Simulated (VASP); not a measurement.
# Atoms in VClO

VClO, orthorhombic, space group Pmmn (No. 59), with a = 3.361 Å, b = 3.751 Å and c = 8.597 Å. The picture shows the structure after relaxing cell and atoms with PBE in VASP.

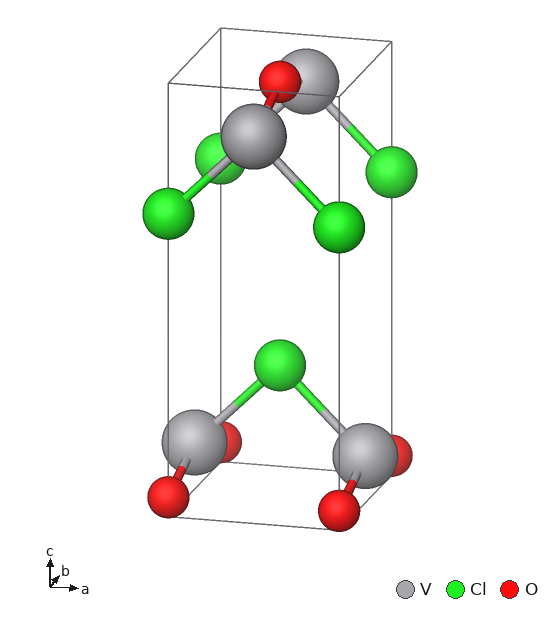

An atom on a face belongs half to this cell, one on an edge a quarter and one at a corner an eighth, since the neighbouring cells share it. That gives:

| element | place | drawn | share of each | atoms |
| --- | --- | --- | --- | --- |
| V | on a face | 4 | 1/2 | 2 |
| Cl | on an edge | 4 | 1/4 | 1 |
| Cl | inside | 1 | 1 | 1 |
| O | on an edge | 4 | 1/4 | 1 |
| O | inside | 1 | 1 | 1 |

So the cell holds 2 V, 2 Cl and 2 O, which is two formula units of VClO.

Its volume is 108.41 Å³ and the atoms in it weigh 204.78 u, so the density is 204.78 × 1.6605 / 108.41 = 3.14 g/cm³.

Cost of the run (VASP, cell relaxation, PBE, spin-polarised, VClO, 6 atoms, k-mesh 8×8×4, cutoff 520 eV): 14 min of wall time on 16 MPI ranks of AMD EPYC 7R43 (Zen 3), shared host.
